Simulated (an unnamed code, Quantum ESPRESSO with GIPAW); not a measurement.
# 7Li and 13C NMR of Li2CO3, calculated

Aim: the magnetic shielding tensor of every site in Li2CO3 and the field gradients at its nuclei.

Method: DFT, PBEsol, plane-wave PAW (pslibrary 1.0.0 recipes), scalar-relativistic, GIPAW; a patched development version of the program, in Quantum ESPRESSO with GIPAW 8.0dev (patched build).

## 1. Set-up

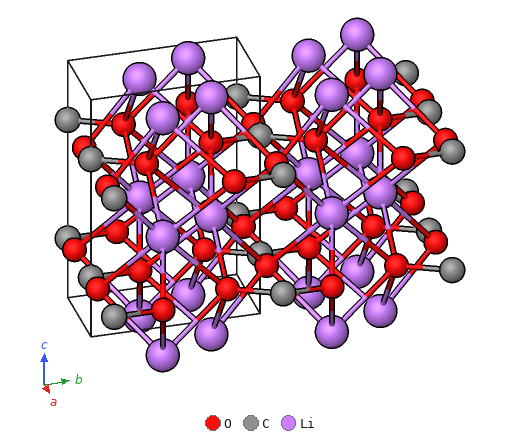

The cell as given, from a free direction (oxygen red, carbon grey, lithium purple). 2×2×1 cells are drawn. Some periodic images of atoms are drawn too.

The cell is an entry of the Crystallography Open Database; it need not be the form that is stable at ambient conditions.

This structure had its atoms relaxed beforehand (DFT, PBEsol, plane-wave PAW (pslibrary 1.0.0 recipes), Quantum ESPRESSO with GIPAW), starting from the database entry, since shieldings follow bond lengths closely.

## 2. The SCF step

First the ground state. The response equations take the occupied wavefunctions as exact, so conv_thr is set much tighter than for an energy. No empty states are asked for: the response is solved without them. The mesh has a spacing of 0.33 Å⁻¹ at most. The PAW files were made with ld1.x from the pslibrary 1.0.0 recipes, with GIPAW reconstruction switched on.

File scf.in:

```
&control
  calculation = 'scf'
  prefix = 'x'
  outdir = './tmp/'
  pseudo_dir = './'
/
&system
  ibrav = 0
  nat = 12
  ntyp = 3
  ecutwfc = 55
  ecutrho = 330
  nbnd = 28
/
&electrons
  conv_thr = 1.0d-10
  mixing_beta = 0.7
  electron_maxstep = 100
/
ATOMIC_SPECIES
  O 15.999 O.pbesol-n-kjpaw_psl.1.0.0-gipaw.UPF
  C 12.011 C.pbesol-n-kjpaw_psl.1.0.0-gipaw.UPF
  Li 6.940 Li.pbesol-sl-kjpaw_psl.1.0.0-gipaw.UPF
CELL_PARAMETERS angstrom
  4.45679913 0.00000000 0.00000000
  -2.22839956 3.85970126 0.00000000
  0.00000000 0.00000000 5.12540000
ATOMIC_POSITIONS crystal
  O 0.00000000 0.71039093 0.75000000
  O 0.71039093 0.71039093 0.25000000
  O 0.71039093 -0.00000000 0.75000000
  O -0.00000000 0.28960907 0.25000000
  O 0.28960907 0.28960907 0.75000000
  O 0.28960907 0.00000000 0.25000000
  C -0.00000000 -0.00000000 0.75000000
  C 0.00000000 0.00000000 0.25000000
  Li 0.33333333 0.66666667 0.50000000
  Li 0.66666667 0.33333333 -0.00000000
  Li 0.66666667 0.33333333 0.50000000
  Li 0.33333333 0.66666667 0.00000000
K_POINTS automatic
  5 5 4 0 0 0
```

The run is started by

```console
$ mpirun -np 4 pw.x -nk 4 -in scf.in > scf.out
```

The log of the run:

```text
using ibrav=0 with symmetry is DISCOURAGED, use correct ibrav instead

     bravais-lattice index     =            0
     lattice parameter (alat)  =       8.4221  a.u.
     unit-cell volume          =     594.9783 (a.u.)^3
     number of atoms/cell      =           12
     number of atomic types    =            3
     number of electrons       =        56.00
     number of Kohn-Sham states=           28
     kinetic-energy cutoff     =      55.0000  Ry
     charge density cutoff     =     330.0000  Ry
     scf convergence threshold =      1.0E-10
     mixing beta               =       0.7000
     number of iterations used =            8  plain     mixing
     Exchange-correlation= SLA-PW-PSX-PSC
                           (   1   4  10   8   0   0   0)
[...]
O                 6.00    15.99900     O ( 1.00)
     C                 4.00    12.01100     C ( 1.00)
     Li                3.00     6.94000     Li( 1.00)

     24 Sym. Ops., with inversion, found (12 have fractional translation)
[...]
number of k points=    15
[...]
Dense  grid:    60147 G-vectors     FFT dimensions: (  50,  50,  60)

     Smooth grid:    32757 G-vectors     FFT dimensions: (  40,  40,  48)

     Check: negative core charge=   -0.000008

     Initial potential from superposition of free atoms

     starting charge      55.9807, renormalised to      56.0000
     Starting wfcs are   52 randomized atomic wfcs

     Self-consistent Calculation

     iteration #  1     ecut=    55.00 Ry     beta= 0.70
     Davidson diagonalization with overlap
     ethr =  1.00E-02,  avg # of iterations =  2.0

     total energy              =    -342.46052268 Ry
     estimated scf accuracy    <       1.95353573 Ry

     iteration #  2     ecut=    55.00 Ry     beta= 0.70
     Davidson diagonalization with overlap
     ethr =  3.49E-03,  avg # of iterations =  7.9

     total energy              =    -343.43862684 Ry
     estimated scf accuracy    <       1.11404373 Ry

     iteration #  3     ecut=    55.00 Ry     beta= 0.70
     Davidson diagonalization with overlap
     ethr =  1.99E-03,  avg # of iterations =  3.1

     total energy              =    -343.36886704 Ry
     estimated scf accuracy    <       0.23801903 Ry

[...]
c_bands: 6 eigenvalues not converged on the other pools
[...]
total energy              =    -343.66440243 Ry
[...]
iteration # 39     ecut=    55.00 Ry     beta= 0.70
     Davidson diagonalization with overlap
     ethr =  7.61E-12,  avg # of iterations =  1.9

     total energy              =    -343.66440243 Ry
     estimated scf accuracy    <          3.5E-09 Ry

     iteration # 40     ecut=    55.00 Ry     beta= 0.70
     Davidson diagonalization with overlap
     ethr =  6.27E-12,  avg # of iterations =  6.0

     End of self-consistent calculation
     [one-electron energies left out]

!    total energy              =    -343.66440243 Ry
     total all-electron energy =     -1112.396286 Ry
     estimated scf accuracy    <          5.2E-11 Ry

     The total energy is the sum of the following terms:
     one-electron contribution =     -83.42434894 Ry
     hartree contribution      =      68.55099734 Ry
     xc contribution           =     -68.20752776 Ry
     ewald contribution        =    -194.13235546 Ry
     one-center paw contrib.   =     -66.45116760 Ry

     convergence has been achieved in  40 iterations
[...]
JOB DONE.
```

Run time: 51 s. Hardware: 4 MPI ranks of Arm Neoverse V1, shared host; peak memory 0.41 GiB; 3.4 min of CPU time.

It converged in 40 cycles to an estimated accuracy of 5e-11 Ry, on 15 irreducible k-points.

## 3. Magnetic response

A uniform field breaks periodicity, so gipaw.x applies it as a wave of small q and takes the limit. It solves for the first-order states, builds the induced current and gets the field at each nucleus by Biot–Savart; the PAW spheres add what the smooth waves miss near the nuclei. pawproj makes the reconstruction use the PAW data sets' own projectors.

File nmr.in:

```
&inputgipaw
  job = 'nmr'
  prefix = 'x'
  tmp_dir = './tmp/'
  restart_mode = 'from_scratch'
  verbosity = 'low'
  q_gipaw = 0.01
  spline_ps = .true.
  conv_threshold = 1.0d-11
  use_nmr_macroscopic_shape = .false.
  pawproj(1) = .true.
  pawproj(2) = .true.
  pawproj(3) = .true.
/
```

The run is started by

```console
$ mpirun -np 4 gipaw.x -in nmr.in > nmr.out
```

The log of the run:

```text
[banner, memory and clock lines left out]
[a note of our patched build left out]

     Parallelizing q-star over 1 images

     IMPORTANT: XC functional enforced from input :
     Exchange-correlation= PBESOL
                           (   1   4  10   8   0   0   0)
     Any further DFT definition will be discarded
     Please, verify this is what you really want

     Check: negative core charge=   -0.000008
[...]
WARNING: some symmetry operations do not permute x, y and z, so the susceptibility and the shape term are
     wrong: all shieldings move alike (in wurtzite BN nosym gave 13 and 6 ppm more at 3 and 6 points an axis).
     Run pw.x with nosym, and raise the mesh until the susceptibility stays

     alpha_pv=     84.9962 eV

     spline_ps is .false., expect some extrapolation errors

     q-space interpolation up to    66.00 Rydberg

     GIPAW job: nmr
     NMR macroscopic correction: no
[...]
Computing the magnetic susceptibility     isolve=0    ethr=  0.1000E-10
     Starting from scratch
     k-point #    1 of    15      pool #  1    cpu time:       0.7
[...]
End of magnetic susceptibility calculation

     f-sum rule (1st term):
           -48.4433          0.0000          0.0000
             0.0000        -48.4433         -0.0000
             0.0000         -0.0000        -48.4774

     f-sum rule (2nd term):
            -0.9251          0.0000          0.0000
             0.0000         -0.9251         -0.0000
             0.0000         -0.0000         -0.8918

     f-sum rule (should be   -49.3657):
           -49.3684          0.0000          0.0000
             0.0000        -49.3684         -0.0000
             0.0000         -0.0000        -49.3691

[... susceptibilities left out ...]
     Contributions to the NMR chemical shifts: -------------------------------

     Macroscopic shape contribution in ppm:                    0.00
             0.0000          0.0000          0.0000
             0.0000          0.0000          0.0000
             0.0000          0.0000          0.0000

     Core contribution in ppm:

     Atom  1  O   pos: ( -0.355195  0.615217  0.862514)  core sigma:         270.50
     Atom  2  O   pos: (  0.355195  0.615217  0.287505)  core sigma:         270.50
     Atom  3  O   pos: (  0.710391  0.000000  0.862514)  core sigma:         270.50
     Atom  4  O   pos: ( -0.144805  0.250809  0.287505)  core sigma:         270.50
     Atom  5  O   pos: (  0.144805  0.250809  0.862514)  core sigma:         270.50
     Atom  6  O   pos: (  0.289609  0.000000  0.287505)  core sigma:         270.50
     Atom  7  C   pos: (  0.000000  0.000000  0.862514)  core sigma:         199.99
     Atom  8  C   pos: (  0.000000  0.000000  0.287505)  core sigma:         199.99
     Atom  9  Li  pos: ( -0.000000  0.577350  0.575009)  core sigma:           0.00
     Atom 10  Li  pos: (  0.500000  0.288675  0.000000)  core sigma:           0.00
     Atom 11  Li  pos: (  0.500000  0.288675  0.575009)  core sigma:           0.00
     Atom 12  Li  pos: ( -0.000000  0.577350  0.000000)  core sigma:           0.00

     Bare contribution in ppm:

     Atom  1  O   pos: ( -0.355195  0.615217  0.862514)  bare sigma:           8.54
[...]
Atom  2  O   pos: (  0.355195  0.615217  0.287505)  bare sigma:           8.54
[...]
Atom  3  O   pos: (  0.710391  0.000000  0.862514)  bare sigma:           8.54
[...]
Atom  4  O   pos: ( -0.144805  0.250809  0.287505)  bare sigma:           8.54
[...]
Atom  5  O   pos: (  0.144805  0.250809  0.862514)  bare sigma:           8.54
[...]
Atom  6  O   pos: (  0.289609  0.000000  0.287505)  bare sigma:           8.54
[...]
Atom  7  C   pos: (  0.000000  0.000000  0.862514)  bare sigma:         -86.74
[...]
Atom  8  C   pos: (  0.000000  0.000000  0.287505)  bare sigma:         -86.74
[...]
Atom  9  Li  pos: ( -0.000000  0.577350  0.575009)  bare sigma:          12.89
[...]
Atom 10  Li  pos: (  0.500000  0.288675  0.000000)  bare sigma:          12.89
[...]
Atom 11  Li  pos: (  0.500000  0.288675  0.575009)  bare sigma:          12.89
[...]
Atom 12  Li  pos: ( -0.000000  0.577350  0.000000)  bare sigma:          12.89
[...]
Diamagnetic contribution in ppm:

     Atom  1  O   pos: ( -0.355195  0.615217  0.862514)  dia sigma:          17.99
[...]
Atom  2  O   pos: (  0.355195  0.615217  0.287505)  dia sigma:          17.99
[...]
Atom  3  O   pos: (  0.710391  0.000000  0.862514)  dia sigma:          17.99
[...]
Atom  4  O   pos: ( -0.144805  0.250809  0.287505)  dia sigma:          17.99
[...]
Atom  5  O   pos: (  0.144805  0.250809  0.862514)  dia sigma:          17.99
[...]
Atom  6  O   pos: (  0.289609  0.000000  0.287505)  dia sigma:          17.99
[...]
Atom  7  C   pos: (  0.000000  0.000000  0.862514)  dia sigma:           4.35
[...]
Atom 11  Li  pos: (  0.500000  0.288675  0.575009)  dia sigma:          69.53
[...]
Atom 12  Li  pos: ( -0.000000  0.577350  0.000000)  dia sigma:          69.53
[...]
Paramagnetic contribution in ppm:

     Atom  1  O   pos: ( -0.355195  0.615217  0.862514)  para sigma:         -37.29
[...]
Atom  2  O   pos: (  0.355195  0.615217  0.287505)  para sigma:         -37.29
[...]
Atom  3  O   pos: (  0.710391  0.000000  0.862514)  para sigma:         -37.29
[...]
Atom  4  O   pos: ( -0.144805  0.250809  0.287505)  para sigma:         -37.29
[...]
Atom  5  O   pos: (  0.144805  0.250809  0.862514)  para sigma:         -37.29
[...]
Atom  6  O   pos: (  0.289609  0.000000  0.287505)  para sigma:         -37.29
[...]
Atom  7  C   pos: (  0.000000  0.000000  0.862514)  para sigma:        -100.05
[...]
Atom  8  C   pos: (  0.000000  0.000000  0.287505)  para sigma:        -100.05
[...]
Atom  9  Li  pos: ( -0.000000  0.577350  0.575009)  para sigma:          -1.74
[...]
Atom 10  Li  pos: (  0.500000  0.288675  0.000000)  para sigma:          -1.74
[...]
Atom 11  Li  pos: (  0.500000  0.288675  0.575009)  para sigma:          -1.74
[...]
Atom 12  Li  pos: ( -0.000000  0.577350  0.000000)  para sigma:          -1.74
[...]
Paramagnetic US occ-occ contribution in ppm:

     Atom  1  O   pos: ( -0.355195  0.615217  0.862514)  para_oo sigma:          -2.05
[...]
Atom  2  O   pos: (  0.355195  0.615217  0.287505)  para_oo sigma:          -2.05
[...]
Atom  3  O   pos: (  0.710391  0.000000  0.862514)  para_oo sigma:          -2.05
[...]
Atom  4  O   pos: ( -0.144805  0.250809  0.287505)  para_oo sigma:          -2.05
[...]
Atom  5  O   pos: (  0.144805  0.250809  0.862514)  para_oo sigma:          -2.05
[...]
Atom  6  O   pos: (  0.289609  0.000000  0.287505)  para_oo sigma:          -2.05
[...]
Atom  7  C   pos: (  0.000000  0.000000  0.862514)  para_oo sigma:          -0.55
[...]
Atom  8  C   pos: (  0.000000  0.000000  0.287505)  para_oo sigma:          -0.55
[...]
Atom  9  Li  pos: ( -0.000000  0.577350  0.575009)  para_oo sigma:          -0.00
[...]
Atom 10  Li  pos: (  0.500000  0.288675  0.000000)  para_oo sigma:          -0.00
[...]
Atom 11  Li  pos: (  0.500000  0.288675  0.575009)  para_oo sigma:          -0.00
[...]
Atom 12  Li  pos: ( -0.000000  0.577350  0.000000)  para_oo sigma:          -0.00
[...]
Paramagnetic US L_R Q_R contribution in ppm:

     Atom  1  O   pos: ( -0.355195  0.615217  0.862514)  para_lq sigma:        -213.79
[...]
Atom  2  O   pos: (  0.355195  0.615217  0.287505)  para_lq sigma:        -213.79
[...]
Atom  3  O   pos: (  0.710391  0.000000  0.862514)  para_lq sigma:        -213.79
[...]
Atom  4  O   pos: ( -0.144805  0.250809  0.287505)  para_lq sigma:        -213.79
[...]
Atom  5  O   pos: (  0.144805  0.250809  0.862514)  para_lq sigma:        -213.79
[...]
Atom  6  O   pos: (  0.289609  0.000000  0.287505)  para_lq sigma:        -213.79
[...]
Atom  7  C   pos: (  0.000000  0.000000  0.862514)  para_lq sigma:         -29.30
[...]
Atom  8  C   pos: (  0.000000  0.000000  0.287505)  para_lq sigma:         -29.30
[...]
Atom  9  Li  pos: ( -0.000000  0.577350  0.575009)  para_lq sigma:          -0.19
[...]
Atom 10  Li  pos: (  0.500000  0.288675  0.000000)  para_lq sigma:          -0.19
[...]
Atom 11  Li  pos: (  0.500000  0.288675  0.575009)  para_lq sigma:          -0.19
[...]
Atom 12  Li  pos: ( -0.000000  0.577350  0.000000)  para_lq sigma:          -0.19
[...]
Total NMR chemical shifts in ppm: ---------------------------------------
     (adopting the Simpson convention for anisotropy and asymmetry)-----------

     Atom  1  O   pos: ( -0.355195  0.615217  0.862514)  Total sigma:          43.91
           -60.5300        -60.4669         -0.0000
           -60.4669          9.2911          0.0000
            -0.0000          0.0000        182.9580

     O       1    anisotropy:   -209.02    eta:    0.9958
[...]
Atom  2  O   pos: (  0.355195  0.615217  0.287505)  Total sigma:          43.91
[... its tensor is left out ...]
     Atom  3  O   pos: (  0.710391  0.000000  0.862514)  Total sigma:          43.91
[... its tensor is left out ...]
     Atom  4  O   pos: ( -0.144805  0.250809  0.287505)  Total sigma:          43.91
[... its tensor is left out ...]
     Atom  5  O   pos: (  0.144805  0.250809  0.862514)  Total sigma:          43.91
[... its tensor is left out ...]
     Atom  6  O   pos: (  0.289609  0.000000  0.287505)  Total sigma:          43.91
[... its tensor is left out ...]
     Atom  7  C   pos: (  0.000000  0.000000  0.862514)  Total sigma:         -12.30
           -39.3862          0.0000         -0.0000
             0.0000        -39.3862          0.0000
            -0.0000          0.0000         41.8601

     C       7    anisotropy:     81.25    eta:    0.0000
[...]
Atom  8  C   pos: (  0.000000  0.000000  0.287505)  Total sigma:         -12.30
[... its tensor is left out ...]
     Atom  9  Li  pos: ( -0.000000  0.577350  0.575009)  Total sigma:          80.49
            80.8262         -0.0000          0.0000
            -0.0000         80.8262          0.0000
             0.0000          0.0000         79.8172

     Li      9    anisotropy:     -1.01    eta:    0.0000
[...]
Atom 10  Li  pos: (  0.500000  0.288675  0.000000)  Total sigma:          80.49
[... its tensor is left out ...]
     Atom 11  Li  pos: (  0.500000  0.288675  0.575009)  Total sigma:          80.49
[... its tensor is left out ...]
     Atom 12  Li  pos: ( -0.000000  0.577350  0.000000)  Total sigma:          80.49
[... its tensor is left out ...]
```

It took 6.4 min on 4 MPI ranks; peak memory 0.37 GiB.

The f-sum rule is met to 0.0034 of 49.4 (0.007 %). Converged shieldings require that this miss be small, but a small miss does not prove them. gipaw.x warns that with these symmetry operations the susceptibility and the shape term are unreliable; the other terms are not touched.

From the symmetric part of each tensor, with principal values σ11 ≤ σ22 ≤ σ33: σ_iso is their mean, the span is σ33 − σ11 and the skew 3(σ_iso − σ22)/span. (gipaw.x prints an anisotropy in another convention.)

```tsv
site	atom no.	atoms in cell	σ_iso (ppm)	span (ppm)	skew
O	1	6	43.9	278.4	0.00
C	7	2	-12.3	81.2	1.00
Li	9	4	80.49	1.01	-1.00
```

The macroscopic shape term is switched off. For a spherical sample the valence susceptibility of this run would add about 7 ppm to every site, a rough estimate, since the susceptibility converges slowly and lacks part of the PAW terms, above all in hexagonal and trigonal cells. Differences within the crystal don't depend on it, but shieldings of different compounds can't be compared to better than a few ppm without it.

An axis of order three or more runs through C and Li, so two principal values coincide and the skew is ±1. In this run the largest span is that of O (site symmetry m2m), with principal values -95.4, 44.2 and 183.0 ppm. On O the middle shielded direction lies along its short bond to C.

[end of part 1 of 2]

[Banner, clock, file and message-heading lines were taken out of the pw.x and gipaw.x logs.]

[Logs are printed without paths, hosts, clocks, repeated set-up lines and the standing remarks that a program may print on its own settings, such as how far it seeks lower states.]

[Hosts, paths, dates, database ids (printed as entryN), source tags and the programs' standing remarks are cut or masked in the printed files.]

[Where no reference line passes its bar on scatter, no shift is given, so a measured shift of this compound may stand uncompared.]
